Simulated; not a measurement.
# Relaxation around Lu on the Al site in AlN

Lu on the Al site in AlN, a crystal with space group P6₃mc: neutral, in a supercell of 72 atoms. The atoms were relaxed with r²SCAN.

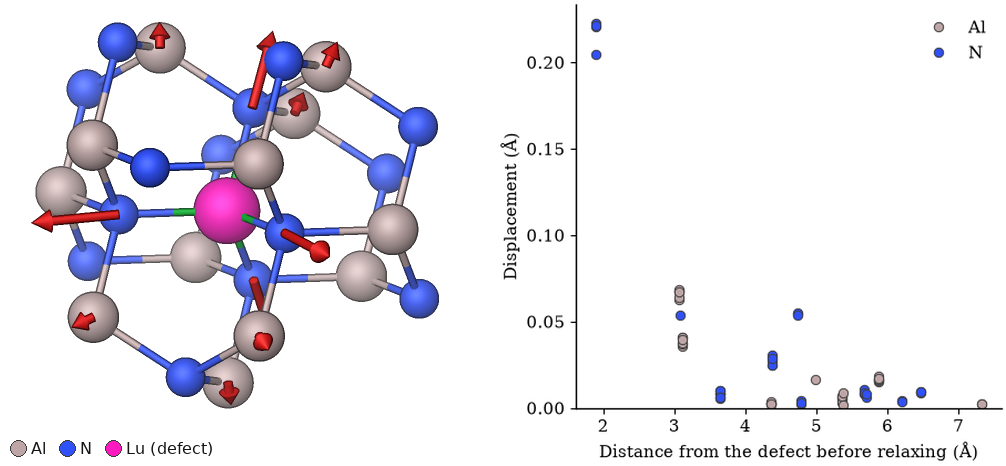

Left: the surroundings of the defect before relaxing, with arrows 7 times as long as the displacements. Right: how far each other atom moves.

The nearest neighbours of the Lu atom are four N. Their distance from it grows from 1.89 to 2.11 Å on average. The largest displacement of another atom is 0.22 Å; beyond 4.7 Å, half the shortest distance between a defect and its periodic image, no atom moves by more than 0.06 Å.

The run (relaxation of atoms, r2SCAN, LuAl35N36, 72 atoms, k-mesh 1×1×1, cutoff 500 eV) took 1.7 min on 4 threads of Arm Neoverse V2, shared host.
